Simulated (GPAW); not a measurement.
# Dielectric function and optical constants of PbSe (Clausthalite)

Wanted: where PbSe (Clausthalite) starts to absorb, how strongly, and its refractive index.

Calculated with GPAW 26.7.0; DFT, PBE, plane-wave PAW (GPAW data sets), scalar-relativistic, RPA, optical limit.

## (1) Starting point

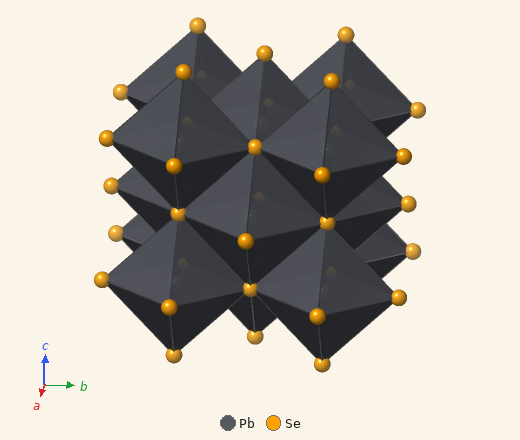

Start, viewed slightly off an axis; lead dark grey, selenium orange. This picture shows the conventional cell, with its axes. Some periodic images of atoms are drawn too.

As a file:

```
Pb Se
1.0
     0.00000    3.06065    3.06065
     3.06065    0.00000    3.06065
     3.06065    3.06065    0.00000
Pb Se
1 1
Direct
  0.00000 0.00000 0.00000
  0.50000 0.50000 0.50000
```

## (2) Dielectric function, RPA

Transitions between filled and empty bands, summed over the zone, give the optical response, so mesh, band count and broadening shape it.

The induced potential is part of this response.

Input file df.py:

```python
from gpaw.response.df import DielectricFunction

df = DielectricFunction('full.gpw', frequencies={'type': 'nonlinear', 'domega0': 0.03, 'omega2': 8},
                        ecut=50,
                        eta=0.15,
                        nbands=38,
                        txt='df.txt')
for direction in ['x', 'z']:
    df.get_dielectric_function(xc='RPA', direction=direction, filename=f'df_{direction}.csv')
```

Launch:

```bash
> OMP_NUM_THREADS=1 python df.py
```

Output:

```text
Using integrator: PointIntegrator
NonLinearFrequencyDescriptor(from 0.000 to 49.845 eV, 465 points)
Nonperiodic BCs:  [False False False]
Using integrator: PointIntegrator
NonLinearFrequencyDescriptor(from 0.000 to 49.845 eV, 465 points)
Nonperiodic BCs:  [False False False]

Calculating chi0 body with:
    Ground state adapter containing:
    Number of spins: 1
    Number of kpoints: 1000
    Number of irreducible kpoints: 47
    Number of completely occupied states: 10
    Number of partially occupied states: 10

    Linear response parametrization:
    q_c: [0.0, 0.0, 0.0]
    Number of frequency points: 465
    Planewave cutoff: 50.0
    Number of bands: 38
    Number of planewaves: 59
    Broadening (eta): 0.15

Integrating chi0 body.

Symmetries of q_c:
    Direct symmetries (Uq -> q): 48
    Indirect symmetries (TUq -> q): 0
In total 48 allowed symmetries.

47 groups of equivalent kpoints. 95.3% reduction.

Integral kind: spectral function

Calculating chi0 optical extensions with:
    Ground state adapter containing:
    Number of spins: 1
    Number of kpoints: 1000
    Number of irreducible kpoints: 47
    Number of completely occupied states: 10
    Number of partially occupied states: 10

    Linear response parametrization:
    Number of frequency points: 465
    Planewave cutoff: 50.0
    Number of bands: 38
    Number of planewaves: 59
    Broadening (eta): 0.15
Integrating chi0 head and wings.

Symmetries of q_c:
    Direct symmetries (Uq -> q): 48
    Indirect symmetries (TUq -> q): 0
In total 48 allowed symmetries.

47 groups of equivalent kpoints. 95.3% reduction.

Integral kind: spectral function wings
```

Run time: 9.7 s. Hardware: 1 thread of Intel Xeon Platinum 8375C at 2.90GHz (Ice Lake), shared host; peak memory 0.3 GiB.

Read-outs, printed or worked out from the files:

* electronic dielectric constant ε∞, mean over x, y and z (by symmetry where fewer were run): 27.40
* main peak of Im epsilon, first axis: 2.391 eV

Some rows of df_x.csv (energy; Re and Im without local fields; Re and Im with them):

```text
0.000000, 29.189474, 0.000000, 27.400599, 0.000000
0.460735, 20.177591, 3.103563, 18.440933, 3.034439
0.943989, 25.892161, 3.151176, 23.807059, 2.915057
1.451455, 25.950858, 11.887645, 23.740083, 11.117419
1.984998, 33.287208, 23.463780, 30.129005, 20.666185
2.546682, -11.522785, 39.527854, -9.182160, 38.565457
3.138794, -2.901358, 20.344231, -2.498552, 18.623256
3.763875, -11.900678, 12.992933, -10.968408, 13.290585
4.424758, -5.645976, 5.256502, -5.645941, 4.999397
5.124608, -3.230585, 3.849682, -3.377252, 3.588126
5.866977, -1.713475, 2.815414, -2.110358, 2.497798
6.655862, -0.553046, 2.932059, -1.026207, 2.321887
7.495775, -0.009640, 3.390328, -0.354401, 2.316636
8.391833, -1.155468, 3.204541, -0.771334, 2.405361
9.349861, -1.152066, 2.220768, -0.905498, 1.673179
10.376517, -0.988394, 1.767781, -0.542119, 1.264236
11.479449, -0.719200, 1.492898, -0.178708, 1.131107
12.667487, -0.639240, 0.964049, -0.181522, 0.914227
13.950874, -0.340093, 0.532083, -0.183157, 0.585230
```

The Im ε, E ∥ x or z has structure finer than the step of the table below, so its rows give means over 1 eV, whole bins alone (the curve runs from 0 to 14.0 eV). Peaks (eV: height): 0.2: 7.99, 2.4: 50.2.

Values under the direct gap are tails of Lorentzian lines. Table of Im ε, E ∥ x or z by photon energy; means over each step:

| photon energy (eV) | Im ε, E ∥ x or z |
| --- | --- |
| 1 | 5.30 |
| 2 | 25.5 |
| 3 | 21.4 |
| 4 | 9.38 |
| 5 | 3.85 |
| 6 | 2.58 |
| 7 | 2.36 |
| 8 | 2.63 |
| 9 | 1.98 |
| 10 | 1.52 |
| 11 | 1.23 |
| 12 | 1.09 |
| 13 | 0.976 |

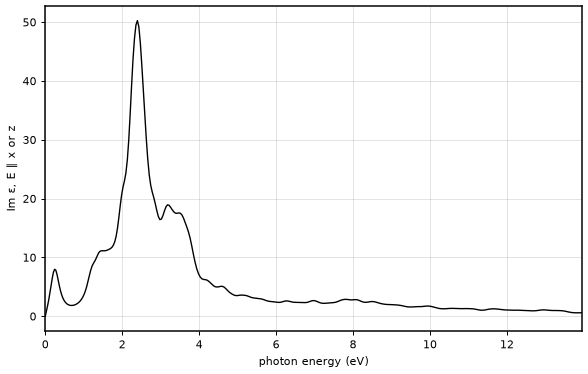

Im ε, E ∥ x or z, plotted against photon energy.

Table of Re ε, E ∥ x or z by photon energy:

| photon energy (eV) | Re ε, E ∥ x or z |
| --- | --- |
| 0 | 27.4 |
| 1 | 24.6 |
| 2 | 30.0 |
| 3 | -3.61 |
| 4 | -9.29 |
| 5 | -3.68 |
| 6 | -1.84 |
| 7 | -0.893 |
| 8 | -0.670 |
| 9 | -0.897 |
| 10 | -0.738 |
| 11 | -0.443 |
| 12 | -0.331 |
| 13 | -0.238 |

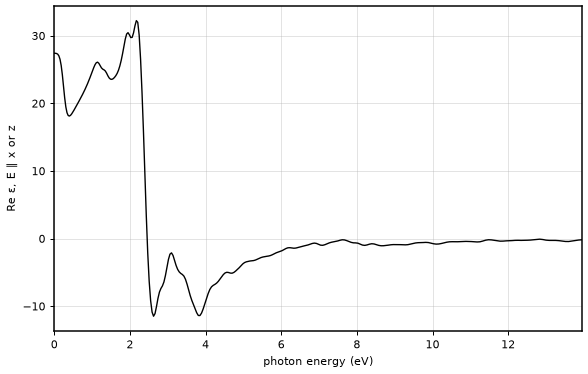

Re ε, E ∥ x or z against photon energy.

The refractive index n and extinction k by photon energy:

| photon energy (eV) | n | k |
| --- | --- | --- |
| 0 | 5.23 | 0 |
| 1 | 4.98 | 0.362 |
| 2 | 5.77 | 1.84 |
| 3 | 2.57 | 3.20 |
| 4 | 1.08 | 3.23 |
| 5 | 0.840 | 2.09 |
| 6 | 0.769 | 1.56 |
| 7 | 0.972 | 1.36 |
| 8 | 1.05 | 1.33 |
| 9 | 0.796 | 1.24 |
| 10 | 0.745 | 1.14 |
| 11 | 0.679 | 0.951 |
| 12 | 0.624 | 0.849 |
| 13 | 0.655 | 0.817 |

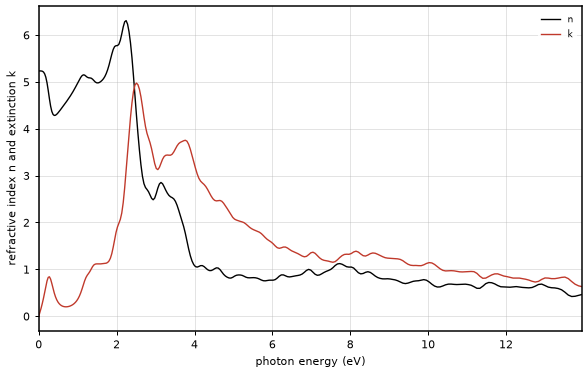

Refractive index n and extinction k against photon energy.

The reflectivity at normal incidence, E ∥ x or z has structure finer than the step of the table below, so its rows give means over 1 eV, whole bins alone (the curve runs from 0 to 14.0 eV). Peaks (eV: height): 2.6: 67.9, 3.9: 71.5, 8.7: 35.0, 13.7: 34.4.

The reflectivity at normal incidence, E ∥ x or z by photon energy; means over each step:

| photon energy (eV) | reflectivity at normal incidence, E ∥ x or z (%) |
| --- | --- |
| 1 | 43.9 |
| 2 | 54.3 |
| 3 | 60.1 |
| 4 | 66.1 |
| 5 | 57.1 |
| 6 | 44.2 |
| 7 | 31.1 |
| 8 | 29.3 |
| 9 | 33.7 |
| 10 | 30.5 |
| 11 | 27.0 |
| 12 | 24.6 |
| 13 | 23.8 |

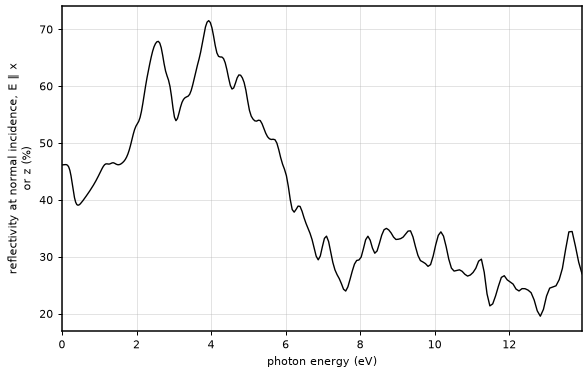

Reflectivity at normal incidence, E ∥ x or z against photon energy.

The Im ε, E ∥ x or z has structure finer than the step of the table below, so its rows give means over 1 eV, whole bins alone (the curve runs from 0 to 14.0 eV). Peaks (eV: height): without local fields 2.4: 54.9; with local fields 0.2: 7.99, 2.4: 50.2.

Values under the direct gap are tails of Lorentzian lines. Im ε, E ∥ x or z against photon energy; means over each step:

| photon energy (eV) | without local fields | with local fields |
| --- | --- | --- |
| 1 | 5.69 | 5.30 |
| 2 | 28.4 | 25.5 |
| 3 | 22.6 | 21.4 |
| 4 | 9.49 | 9.38 |
| 5 | 4.04 | 3.85 |
| 6 | 2.95 | 2.58 |
| 7 | 3.13 | 2.36 |
| 8 | 3.63 | 2.63 |
| 9 | 2.55 | 1.98 |
| 10 | 2.06 | 1.52 |
| 11 | 1.54 | 1.23 |
| 12 | 1.18 | 1.09 |
| 13 | 0.853 | 0.976 |

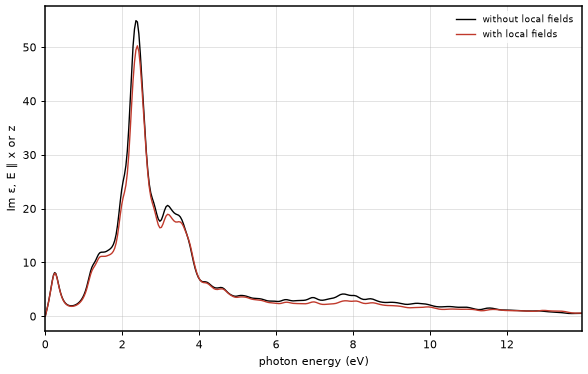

Im ε, E ∥ x or z, plotted against photon energy.

From ε follow the optical constants at some laser and lamp lines:

| wavelength (nm) | n | k | R (%) | 1/α |
| --- | --- | --- | --- | --- |
| 800 | 4.99 | 1.116 | 46.2 | 57 nm |
| 633 | 5.76 | 1.679 | 52.5 | 30 nm |
| 450 | 2.73 | 3.994 | 63.4 | 9.0 nm |
| 405 | 2.74 | 3.132 | 53.9 | 10 nm |
| 308 | 1.06 | 3.156 | 70.2 | 7.8 nm |
| 248 | 0.84 | 2.095 | 56.8 | 9.4 nm |
| 193 | 0.84 | 1.434 | 38.3 | 11 nm |

Below the direct gap, k and the depth come from the tails of the Lorentzian lines, not from transitions.

## (3) Summary of results

```json
{"electronic dielectric constant ε∞, mean over x, y and z (by symmetry where fewer were run) (RPA)": "27.4", "main peak of Im epsilon, first axis": "2.39 eV"}
```

What this shows: At this level (PBE, RPA) PbSe has ε∞ = 27.4 and n = 4.69 at 1550 nm, and Im ε peaks at 2.4 eV. Local fields change the static value along x from 29.19 to 27.40 (-6 %). Distinct maxima of Im ε, read by a parabola through the highest points, lie at 0.25 eV (8.0), 2.39 eV (50) and 3.19 eV (19). Excitons and phonon-assisted transitions are missing; PBE gaps are as a rule too small, which pulls the onset down and ε∞ up, while the missing spin-orbit coupling works the other way with such heavy atoms. Spin-orbit coupling is left out although heavy atoms are present. The sum runs over mesh points, so small or evenly spaced maxima can still be ripples of the mesh.

[Machine, clock and banner lines and Python warnings are left out of the logs.]

[Logs are printed without paths, hosts, clocks, repeated set-up lines and the standing remarks that a program may print on its own settings, such as how far it seeks lower states.]

[Hosts, paths, dates, database ids (printed as entryN), source tags and the programs' standing remarks are cut or masked in the printed files.]
